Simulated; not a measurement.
**Sc_Zr in ZrO2 (P2_1/c), charge −1**

How does the lattice of ZrO2 (P2_1/c) respond to Sc_Zr at charge −1, and which states lie at the filling edge? The model is a cell of 96 host atoms with 1 Zr taken out and 1 Sc put in.

Calculated with an electronic-structure code; plane-wave PAW DFT, r2SCAN; relaxation and single points of a defect supercell at fixed charge in a uniform background.

**1. Set-up**

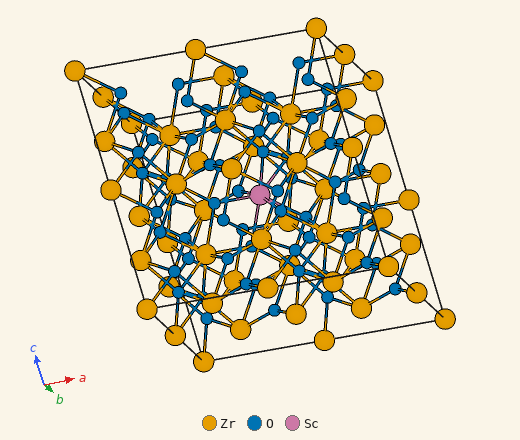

Start, viewed from a free direction; zirconium orange, oxygen blue, scandium pink. Bonds to atoms that aren't drawn are left out. Some periodic images of atoms are drawn too.

The cell holds 96 atoms: 31 Zr, 64 O and 1 Sc. Its edges and angles: a = 10.304 Å, b = 10.454 Å, c = 10.658 Å, α = 90.0°, β = 99.4°, γ = 90.0°. It derives from ZrO2 (space group P2_1/c). Nearest the centre at fractional (0.638, 0.521, 0.605): Sc88 at 0.00 Å, O90 at 2.05 Å, O24 at 2.07 Å, O68 at 2.15 Å, O77 at 2.16 Å, O91 at 2.17 Å, O93 at 2.26 Å, O58 at 2.27 Å. The cell carries charge −1.

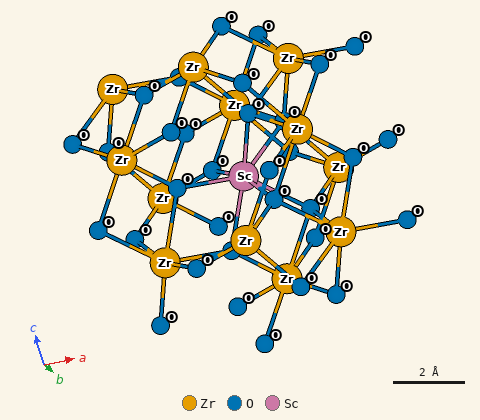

The atoms within 5 Å of the centre.

Screening for the image-charge correction: ε∞ = principal values (4.99, 5.46, 5.48), ε0 = principal values (17.55, 22.75, 24.92), computed on the host (DFPT, PBEsol, on the r2SCAN cell), and a cell off the functional's own equilibrium shifts the ionic part.

The cell's shortest repeat is 10.3 Å.

**2. Relaxing the atoms, r2SCAN**

Each atom starts 0.05 Å or so off its site in a random direction. Forces are taken at one point at (¼, ¼, ¼). The cell holds 1 electron more than the neutral one, with a uniform background that keeps it neutral on the whole.

qm1.relax/input.yaml reads:

```yaml
crystal:
  lattice:
    - [10.30448712, 0.0, 0.00352834]
    - [0.0, 10.45403705, 0.0]
    - [-1.74354127, 0.0, 10.51483505]
  atoms:
    - { symbol: Zr, position: [0.36192815, 0.47894413, 0.39512011] }
    - { symbol: Zr, position: [0.36192815, 0.27105587, 0.14512011] }
[... 7 atom lines left out ...]
    - { symbol: O, position: [0.22480158, 0.37131398, 0.48895345] }
    - { symbol: O, position: [0.4653976, 0.33315554, 0.32798761] }
[... 1 atom line left out ...]
    - { symbol: Zr, position: [0.36192815, 0.47894413, 0.89512011] }
    - { symbol: Zr, position: [0.36192815, 0.27105587, 0.64512011] }
[... 8 atom lines left out ...]
    - { symbol: O, position: [0.4653976, 0.33315554, 0.82798761] }
    - { symbol: O, position: [0.4653976, 0.41684446, 0.57798761] }
[... 4 atom lines left out ...]
    - { symbol: O, position: [0.0346024, 0.58315554, 0.42201239] }
[... 3 atom lines left out ...]
    - { symbol: O, position: [0.27519842, 0.62131398, 0.26104655] }
[... 1 atom line left out ...]
    - { symbol: O, position: [0.4653976, 0.83315554, 0.32798761] }
[... 2 atom lines left out ...]
    - { symbol: Zr, position: [0.36192815, 0.77105587, 0.64512011] }
[... 2 atom lines left out ...]
    - { symbol: O, position: [0.0346024, 0.58315554, 0.92201239] }
    - { symbol: O, position: [0.0346024, 0.66684446, 0.67201239] }
    - { symbol: O, position: [0.27519842, 0.62868602, 0.51104655] }
[... 1 atom line left out ...]
    - { symbol: O, position: [0.27519842, 0.62131398, 0.76104655] }
[... 1 atom line left out ...]
    - { symbol: O, position: [0.4653976, 0.83315554, 0.82798761] }
    - { symbol: O, position: [0.4653976, 0.91684446, 0.57798761] }
    - { symbol: Zr, position: [0.86192815, 0.47894413, 0.39512011] }
[... 1 atom line left out ...]
    - { symbol: Zr, position: [0.63807185, 0.22894413, 0.35487989] }
[... 4 atom lines left out ...]
    - { symbol: O, position: [0.72480158, 0.37868602, 0.23895345] }
[... 1 atom line left out ...]
    - { symbol: O, position: [0.72480158, 0.37131398, 0.48895345] }
[... 2 atom lines left out ...]
    - { symbol: Zr, position: [0.86192815, 0.47894413, 0.89512011] }
    - { symbol: Zr, position: [0.86192815, 0.27105587, 0.64512011] }
    - { symbol: Zr, position: [0.63807185, 0.22894413, 0.85487989] }
[... 2 atom lines left out ...]
    - { symbol: O, position: [0.5346024, 0.16684446, 0.67201239] }
    - { symbol: O, position: [0.77519842, 0.12868602, 0.51104655] }
    - { symbol: O, position: [0.72480158, 0.37868602, 0.73895345] }
    - { symbol: O, position: [0.77519842, 0.12131398, 0.76104655] }
    - { symbol: O, position: [0.72480158, 0.37131398, 0.98895345] }
    - { symbol: O, position: [0.9653976, 0.33315554, 0.82798761] }
    - { symbol: O, position: [0.9653976, 0.41684446, 0.57798761] }
[... 2 atom lines left out ...]
    - { symbol: Zr, position: [0.63807185, 0.72894413, 0.35487989] }
[... 1 atom line left out ...]
    - { symbol: O, position: [0.5346024, 0.58315554, 0.42201239] }
    - { symbol: O, position: [0.5346024, 0.66684446, 0.17201239] }
    - { symbol: O, position: [0.77519842, 0.62868602, 0.01104655] }
[... 1 atom line left out ...]
    - { symbol: O, position: [0.77519842, 0.62131398, 0.26104655] }
    - { symbol: O, position: [0.72480158, 0.87131398, 0.48895345] }
[... 3 atom lines left out ...]
    - { symbol: Zr, position: [0.86192815, 0.77105587, 0.64512011] }
    - { symbol: Zr, position: [0.63807185, 0.72894413, 0.85487989] }
    - { symbol: Sc, position: [0.63807185, 0.52105587, 0.60487989] }
    - { symbol: O, position: [0.5346024, 0.58315554, 0.92201239] }
    - { symbol: O, position: [0.5346024, 0.66684446, 0.67201239] }
    - { symbol: O, position: [0.77519842, 0.62868602, 0.51104655] }
    - { symbol: O, position: [0.72480158, 0.87868602, 0.73895345] }
    - { symbol: O, position: [0.77519842, 0.62131398, 0.76104655] }
[... 2 atom lines left out ...]
    - { symbol: O, position: [0.9653976, 0.91684446, 0.57798761] }
  host:
    repeats: [2, 2, 2]
    atoms:
      - { symbol: Zr, position: [0.7238563, 0.95788826, 0.79024022] }
      - { symbol: Zr, position: [0.7238563, 0.54211174, 0.29024022] }
      # ... 10 more atoms of the perfect host
total_charge: -1
basis:
  ecutwfc: 500
  xc_grid: 2
hamiltonian:
  xc: r2scan
  pseudopotentials: { kind: paw, paw: { folder: soft_1 } }
kpoints:
  mp_grid: { grid: [1, 1, 1], shift: [0.25, 0.25, 0.25] }
scf:
  occupations: { method: fixed }
  max_iter: 60
output:
  forces: true
  charged_corrections:
    epsilon: [[5.41, 0.0, 0.17], [0.0, 5.46, 0.0], [0.17, 0.0, 5.06]]
    static_epsilon: [[24.57, 0.0, 1.56], [0.0, 22.75, 0.0], [1.56, 0.0, 17.9]]
    defect_position: [0.638072, 0.521056, 0.60488]
relax:
  f_tol: 0.02
  max_steps: 80
  random_displacement: { amplitude: 0.05, seed: 7277 }
checkpoint:
  write: "../qm1.relax.run"
  compress: false
  write_wavefunctions: true
  write_every: 100000
```

Run with:

```sh
> dft run input.yaml --threads 8 --pin off --max-ram 15073MiB --backend cpu --events-out ev --progress --plain --runs-dir out
```

Numbers of over 12 decimals in the logs are rounded to 6 here.

Output:

```text
[... repeated set-up lines and file paths are left out, and long positions are rounded to six places ...]
Engine: dft, aarch64-unknown-linux-gnu
Pseudopotentials: kind: paw
Pseudopotential: Zr, paw, valence charge 12, recommended cutoff 500 eV (meta_gga), soft_1/Zr.paw
Pseudopotential: O, paw, valence charge 6, recommended cutoff 500 eV (meta_gga), soft_1/O.paw
Pseudopotential: Sc, paw, valence charge 11, recommended cutoff 500 eV (meta_gga), soft_1/Sc.paw
Functional definition: r2SCAN
  parameter k0 = 0.174
  parameter k1 = 0.065
  parameter a1 = 4.9479
  exchange = r2scan_x(k0 = k0, k1 = k1, a1 = a1)
  correlation = r2scan_c
Crystal: 96 atoms, lattice volume = 1132.759 Å³
Basis set: ecut = 500 eV, 28759 PW (Γ), exchange–correlation on 160×160×160 points (8 copies of the dense FFT grid, shifted against one another)
Bands: 480, of which v1, the nominal top of the filled ones, is band 384 counted from 1 (383 counted from 0)
Symmetry: 1 space group operations
k-points: 1
Non-local potential: Zr, projectors of the file, l = 0: 3, l = 1: 2, l = 2: 2, l = 3: 1
Non-local potential: O, projectors of the file, l = 0: 2, l = 1: 2, l = 2: 1
Non-local potential: Sc, projectors of the file, l = 0: 3, l = 1: 2, l = 2: 3, l = 3: 1
PAW form: soft (Blöchl's): semilocal exchange-correlation on the pseudo side does not see the compensation charge
PAW frozen core: Zr, regenerated for the run's functional (the file was generated under x = pbe(κ = 0.804, μ = 0.219515), c = pbe(β = 0.066725))
PAW frozen core: O, regenerated for the run's functional (the file was generated under x = pbe(κ = 0.804, μ = 0.219515), c = pbe(β = 0.066725))
PAW frozen core: Sc, regenerated for the run's functional (the file was generated under x = pbe(κ = 0.804, μ = 0.219515), c = pbe(β = 0.066725))
PAW one-centre angular grid: Zr, 590 points (default); XC on 160 Gauss nodes
PAW one-centre angular grid: O, 302 points (default); XC on 160 Gauss nodes
PAW one-centre angular grid: Sc, 590 points (default); XC on 224 Gauss nodes
Initial density: superposition of atomic densities (chi_scale 0.1, normalization cell, long waves kept (reshape's long-wave potential 0.14 eV rms))
Initial wavefunctions: pseudopotential atomic-orbital guess
Functional: x = r2scan, c = r2scan; τ floored in thin density (d = 2e-4 eV/Å³)
SCF iter   1: F=—  HF=-168749.892357 eV  |F-HF|=—  |Δ(HF+E_count)|=         —  Δρ=6.10e-2  dr2=4.28e1  dr2_τ=8.44e0  ethr=3.10e-3  ⟨swp⟩=5.0  Hψ=1315  notcnv=0  defer=93
preconditioner: auto → Resta (q_TF=auto, 2.557 Å⁻¹)  ε∞=3.7  [insulator: Δε(μ)=4.255 eV  Ē_g=17.836 eV  n_scr=316 (ndim 8)  ℏωp=29.3 eV  f_vac=0.000  ε∞_Penn≈3.7]
SCF iter   2: F=—  HF=-168752.141643 eV  |F-HF|=—  |Δ(HF+E_count)|=    2.25e0  Δρ=3.56e-2  dr2=9.77e0  dr2_τ=1.37e0  ethr=3.10e-3  ⟨swp⟩=2.0  Hψ=772  notcnv=0  defer=92
SCF iter   3: F=—  HF=-168754.869094 eV  |F-HF|=—  |Δ(HF+E_count)|=    2.73e0  Δρ=1.38e-2  dr2=2.60e0  dr2_τ=2.06e-1  ethr=1.27e-3  ⟨swp⟩=3.0  Hψ=584  notcnv=0  defer=92
SCF iter   4: F=—  HF=-168754.820761 eV  |F-HF|=—  |Δ(HF+E_count)|=   4.83e-2  Δρ=3.12e-3  dr2=8.48e-2  dr2_τ=7.48e-3  ethr=3.39e-4  ⟨swp⟩=2.0  Hψ=769  notcnv=0  defer=93
SCF iter   5: F=—  HF=-168754.853268 eV  |F-HF|=—  |Δ(HF+E_count)|=   3.25e-2  Δρ=1.71e-3  dr2=2.74e-2  dr2_τ=3.12e-3  ethr=1.10e-5  ⟨swp⟩=2.0  Hψ=646  notcnv=0  defer=94
SCF iter   6: F=—  HF=-168754.849707 eV  |F-HF|=—  |Δ(HF+E_count)|=   3.56e-3  Δρ=4.35e-4  dr2=1.87e-3  dr2_τ=2.28e-4  ethr=3.57e-6  ⟨swp⟩=2.0  Hψ=646  notcnv=0  defer=94
SCF iter   7: F=—  HF=-168754.847962 eV  |F-HF|=—  |Δ(HF+E_count)|=   1.74e-3  Δρ=9.40e-5  dr2=8.67e-5  dr2_τ=1.10e-5  ethr=2.44e-7  ⟨swp⟩=2.0  Hψ=644  notcnv=0  defer=93
SCF iter   8: F=—  HF=-168754.848002 eV  |F-HF|=—  |Δ(HF+E_count)|=   4.03e-5  Δρ=5.70e-5  dr2=3.08e-5  dr2_τ=3.45e-6  ethr=1.30e-9  ⟨swp⟩=5.0  Hψ=1509  notcnv=0
SCF iter   9: F=-168754.847999 eV  HF=-168754.847999 eV  |F-HF|=1.87e-7  |Δ(HF+E_count)|=   2.91e-6  Δρ=1.18e-5  dr2=1.28e-6  dr2_τ=1.51e-7  ethr=1.30e-9  ⟨swp⟩=2.0  Hψ=1512  notcnv=0
SCF 1 converged in 9 iterations: F = -168754.847999 eV  dr2 = 1.28e-6
  greatest PAW one-centre occupation: 1.005 electrons in one spin orbital (limit 2), on the Zr atom at site 86 (counted from 0), in its partial waves of l = 0
relax step   1: F+E_penalty+E_count = -168754.84799937 eV  Δ(F+E_penalty+E_count) = +0.000e0 eV  max|allowed force component| = 2.582e0 eV/Å  Δτ_max = 0.0000 Å  (9 SCF iters, dr2 threshold 1.00e-5 eV, accepted)
[... the SCF cycles and remarks between the steps are left out from here to the last step ...]
relax step   2: F+E_penalty+E_count = -168756.09997744 eV  Δ(F+E_penalty+E_count) = -1.252e0 eV  max|allowed force component| = 1.294e0 eV/Å  Δτ_max = 0.1248 Å  (7 SCF iters, dr2 threshold 1.00e-4 eV, accepted)
relax step   3: F+E_penalty+E_count = -168756.72556655 eV  Δ(F+E_penalty+E_count) = -6.256e-1 eV  max|allowed force component| = 2.376e0 eV/Å  Δτ_max = 0.2000 Å  (7 SCF iters, dr2 threshold 1.00e-4 eV, accepted)
relax step   4: F+E_penalty+E_count = -168757.07408471 eV  Δ(F+E_penalty+E_count) = -3.485e-1 eV  max|allowed force component| = 2.431e-1 eV/Å  Δτ_max = 0.1882 Å  (6 SCF iters, dr2 threshold 1.00e-4 eV, accepted)
relax step   5: F+E_penalty+E_count = -168757.08916480 eV  Δ(F+E_penalty+E_count) = -1.508e-2 eV  max|allowed force component| = 3.097e-2 eV/Å  Δτ_max = 0.0270 Å  (6 SCF iters, dr2 threshold 3.69e-6 eV, accepted)
relax step   6: F+E_penalty+E_count = -168757.08952034 eV  Δ(F+E_penalty+E_count) = -3.555e-4 eV  max|allowed force component| = 2.858e-2 eV/Å  Δτ_max = 0.0067 Å  (6 SCF iters, accepted)
SCF iter   1: F=—  HF=-168757.090912 eV  |F-HF|=—  |Δ(HF+E_count)|=         —  Δρ=1.68e-4  dr2=2.02e-4  dr2_τ=3.90e-3  ethr=3.03e-7  ⟨swp⟩=4.0  Hψ=1037  notcnv=0  defer=94
SCF iter   2: F=—  HF=-168757.091575 eV  |F-HF|=—  |Δ(HF+E_count)|=   6.64e-4  Δρ=9.02e-5  dr2=5.84e-5  dr2_τ=5.59e-6  ethr=2.63e-8  ⟨swp⟩=2.0  Hψ=896  notcnv=0  defer=89
SCF iter   3: F=—  HF=-168757.089757 eV  |F-HF|=—  |Δ(HF+E_count)|=   1.82e-3  Δρ=3.31e-5  dr2=8.28e-6  dr2_τ=1.73e-6  ethr=7.61e-9  ⟨swp⟩=2.0  Hψ=775  notcnv=0  defer=89
SCF iter   4: F=—  HF=-168757.089758 eV  |F-HF|=—  |Δ(HF+E_count)|=   7.17e-7  Δρ=1.09e-5  dr2=6.58e-7  dr2_τ=1.43e-7  ethr=1.08e-9  ⟨swp⟩=2.0  Hψ=643  notcnv=0  defer=89
SCF iter   5: F=—  HF=-168757.089758 eV  |F-HF|=—  |Δ(HF+E_count)|=   3.83e-7  Δρ=4.64e-6  dr2=1.21e-7  dr2_τ=1.59e-8  ethr=1.30e-11  ⟨swp⟩=4.0  Hψ=1636  notcnv=0
SCF iter   6: F=-168757.089758 eV  HF=-168757.089758 eV  |F-HF|=2.33e-10  |Δ(HF+E_count)|=   9.07e-8  Δρ=1.06e-6  dr2=8.56e-9  dr2_τ=9.55e-10  ethr=1.30e-11  ⟨swp⟩=4.0  Hψ=1253  notcnv=0
SCF 7 converged in 6 iterations: F = -168757.089758 eV  dr2 = 8.56e-9
relax step   7: F+E_penalty+E_count = -168757.08975843 eV  Δ(F+E_penalty+E_count) = -2.381e-4 eV  max|allowed force component| = 4.831e-3 eV/Å  Δτ_max = 0.0056 Å  (6 SCF iters, accepted)
NSCF: frozen V_eff on 1 k-points
the band table was solved once a step of the walk had ended and its energy, with any forces and stress, was formed, with the checks that follow a solve (2014 applications of the Hamiltonian). They found nothing against the state; [...]
iter 1 solved again at ethr=1.13e-12 eV; its pass at ethr=3.10e-3 eV (dr2=8.65e-9 eV) is discarded
SCF iter   1: F=—  HF=-168757.089758 eV  |F-HF|=—  |Δ(HF+E_count)|=         —  Δρ=1.06e-6  dr2=8.61e-9  dr2_τ=9.60e-10  ethr=1.13e-12  ⟨swp⟩=2.0  Hψ=1704  notcnv=0
SCF iter   2: F=-168757.089758 eV  HF=-168757.089758 eV  |F-HF|=1.40e-9  |Δ(HF+E_count)|=   1.48e-9  Δρ=5.29e-7  dr2=2.07e-9  dr2_τ=2.88e-10  ethr=1.12e-12  ⟨swp⟩=3.0  Hψ=1009  notcnv=0
SCF 8 converged in 2 iterations: F = -168757.089758 eV  dr2 = 2.07e-9
NSCF: frozen V_eff on 1 k-points
the band table was solved once a step of the walk had ended and its energy, with any forces and stress, was formed, with the checks that follow a solve (1355 applications of the Hamiltonian). They found nothing against the state; [...]
SCF converged after 2 iterations
Free energy (F): -168757.089758 eV
Harris-Foulkes:  -168757.089758 eV  (|F-HF|=1.40e-9)
Internal energy: -168757.089758 eV  (E = F + TS)
E sigma→0 (E₀):  -168757.089758 eV
Fermi energy:    9.860935 eV
--- Per-component energies (eV) ---
  E_band       = -3721.339816
  E_kinetic    = 20947.480123
  E_local      = -40122.769087  (includes V_loc(G=0)·N_el)
  E_nonlocal   = 5666.328162
  E_hartree    = 14012.677850
  E_xc         = -9329.699565
  E_vxc        = -13041.931623  (∫ρ·V_xc dr)
  E_paw        = -103938.291518  (= ΣΔE_a)
  E_vpaw       = -5993.815963  (= ΣTr[D̂ρ^β])
  E_aug_tail   = 0.017024  (compensation charges beyond the density's cutoff)
  E_vtau       = 797.996043  (kinetic-family band-sum trace: ∫τ·v_τ [+ j·A + Jᵃ·Aᵃ] dr)
  E_ewald      = -55985.443027
  E_core_change = -7.389720  (= ΣΔE_core)
  E_smearing   = -0.000000  (= −TS)
  E_closure    = 0.000000  (closes the sum)
  E_deformation_potential = -20.038663  (in the stress; not in F)
  Σ components = -168757.089758   (vs F -168757.089758, Δ=0.00e0)
--- Forces (eV/Å), atoms counted from 1 ---
  atom   1  Zr     0.00135972    -0.00151362     0.00128697
  atom   2  Zr     0.00105994    -0.00111970     0.00128701
  [... 21 atoms left out ...]
  atom  24  O      0.00147105     0.00171013    -0.00090273
  [... 33 atoms left out ...]
  atom  58  O      0.00024305    -0.00111647    -0.00022684
  [... 9 atoms left out ...]
  atom  68  O     -0.00078540    -0.00079038     0.00187961
  [... 8 atoms left out ...]
  atom  77  O     -0.00094771     0.00010972     0.00056883
  [... 9 atoms left out ...]
  atom  87  Zr     0.00101985    -0.00039038     0.00086941
  atom  88  Sc     0.00333602    -0.00427431     0.00294619
  [... 1 atom left out ...]
  atom  90  O      0.00256137    -0.00055590     0.00341724
  atom  91  O      0.00068278    -0.00138166     0.00097273
  [... 1 atom left out ...]
  atom  93  O     -0.00217399    -0.00077654    -0.00245694
  [... 3 atoms left out ...]
  max |Σ_I F_I| component: 1.44e-3 eV/Å
--- Charged-cell corrections in eV (Makov–Payne, q = -1.000 e, ε = [[24.570, 0.000, 1.560], [0.000, 22.750, 0.000], [1.560, 0.000, 17.900]]) ---
  F (periodic)     = -168757.089758  (uncorrected; the corrections below are reported, never added to it)
  E_corr1          = +0.090423  (monopole, q²α_M/2ε̄L, of the cell on which ε is isotropic)
  F Makov-Payne    = -168756.999335  (F + E_corr1; no measured alignment; for a localised charge, not one spread in a band: unchecked)
  no potential alignment in this run, which stands beside a crystal: run the host's input off dft write-host-input, and read the two finished runs by dft place-levels (neither reads a slab, a wire or a sheet, whose cell leaves a vacuum)
--- Band table (eV) ---
  k-point 0: bands = ["-39.2278", "-39.1233", "-39.1121", "-39.1091", [... 472 left out ...] "17.3233", "17.3403", "17.3890", "17.4436"]
--- Relaxed structure (7 steps of the walk, 7 accepted, 0 SCFs on fresh bases) ---
  F+E_penalty+E_count = -168757.08975843 eV   max|allowed force component| = 4.831e-3 eV/Å
  atoms:
    - { symbol: Zr, position: [0.364629, 0.478673, 0.396881] }
    - { symbol: Zr, position: [0.362221, 0.270880, 0.145248] }
    [... 21 atoms left out ...]
    - { symbol: O, position: [0.463574, 0.415634, 0.577127] }
    [... 33 atoms left out ...]
    - { symbol: O, position: [0.726477, 0.368966, 0.488492] }
    [... 9 atoms left out ...]
    - { symbol: O, position: [0.726542, 0.377408, 0.740701] }
    [... 8 atoms left out ...]
    - { symbol: O, position: [0.533966, 0.583344, 0.420411] }
    [... 9 atoms left out ...]
    - { symbol: Zr, position: [0.638257, 0.726540, 0.852401] }
    - { symbol: Sc, position: [0.636631, 0.519623, 0.603020] }
    [... 1 atom left out ...]
    - { symbol: O, position: [0.535259, 0.667547, 0.672729] }
    - { symbol: O, position: [0.777156, 0.628818, 0.509306] }
    [... 1 atom left out ...]
    - { symbol: O, position: [0.778589, 0.622894, 0.762831] }
    [... 3 atoms left out ...]
```

The job ended after 2.8 min (8 threads of Arm Neoverse V2, shared host; peak memory 4.3 GiB; 21 min of CPU time).

The steps of the relaxation:

| step | energy less that of the first step (eV) | largest force component (eV/Å) |
| --- | --- | --- |
| 1 | 0.0000 | 2.5822 |
| 2 | -1.2520 | 1.2944 |
| 3 | -1.8776 | 2.3756 |
| 4 | -2.2261 | 0.2431 |
| 5 | -2.2412 | 0.0310 |
| 6 | -2.2415 | 0.0286 |
| 7 | -2.2418 | 0.0048 |

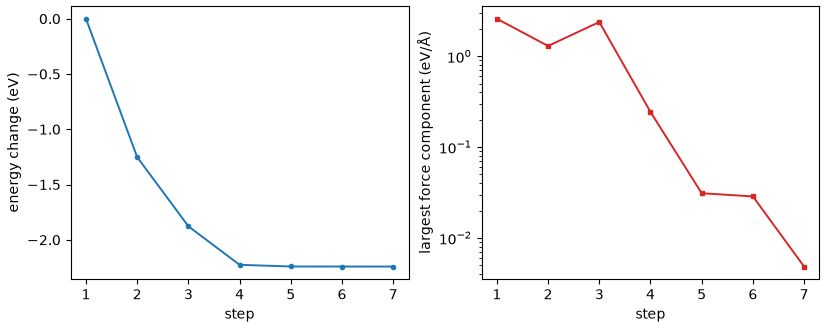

Energy and largest force along the relaxation.

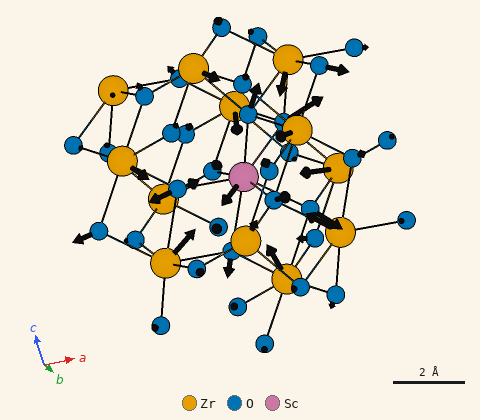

Displacements in the relaxation from the typed sites near the centre, exaggerated, the mean shift taken out; the longest in the cell stands for 0.04 Å.

The atoms that moved most (Å, from the sites as typed, ahead of the random displacement, the mean shift of all atoms taken out):

| atom | dx | dy | dz | length |
| --- | --- | --- | --- | --- |
| O93 | 0.029 | 0.020 | 0.019 | 0.040 |
| Zr86 | -0.021 | -0.032 | -0.007 | 0.039 |
| Zr87 | 0.004 | -0.022 | -0.025 | 0.034 |
| Zr38 | 0.029 | -0.016 | 0.005 | 0.033 |
| Zr49 | -0.023 | 0.008 | 0.019 | 0.031 |
| Zr1 | 0.022 | 0.001 | 0.019 | 0.029 |
| Zr75 | -0.006 | -0.020 | 0.020 | 0.029 |
| O91 | 0.021 | 0.005 | -0.018 | 0.028 |

The largest force component ends at 0.0048 eV/Å, within the tolerance of 0.02 eV/Å. The energy fell by 2.24 eV, counted from the randomly displaced start.

Neighbours of Sc88 at the end:

| atom | distance (Å) |
| --- | --- |
| O24 | 2.068 |
| O90 | 2.071 |
| O77 | 2.163 |
| O68 | 2.186 |
| O91 | 2.207 |
| O58 | 2.280 |
| O93 | 2.322 |
| Zr1 | 3.295 |

(Part 1 of 2 ends here.)

[Logs are printed without paths, hosts, clocks, repeated set-up lines and the standing remarks that a program may print on its own settings, such as how far it seeks lower states.]

[Hosts, paths, dates, database ids (printed as entryN), source tags and the programs' standing remarks are cut or masked in the printed files.]

[A defect's name tells the site on which it was built; relaxed atoms can leave that site.]

[For some hosts the program warned that the k-mesh of the response run may be too coarse for force constants and the static dielectric constant; such warnings are not shown here.]
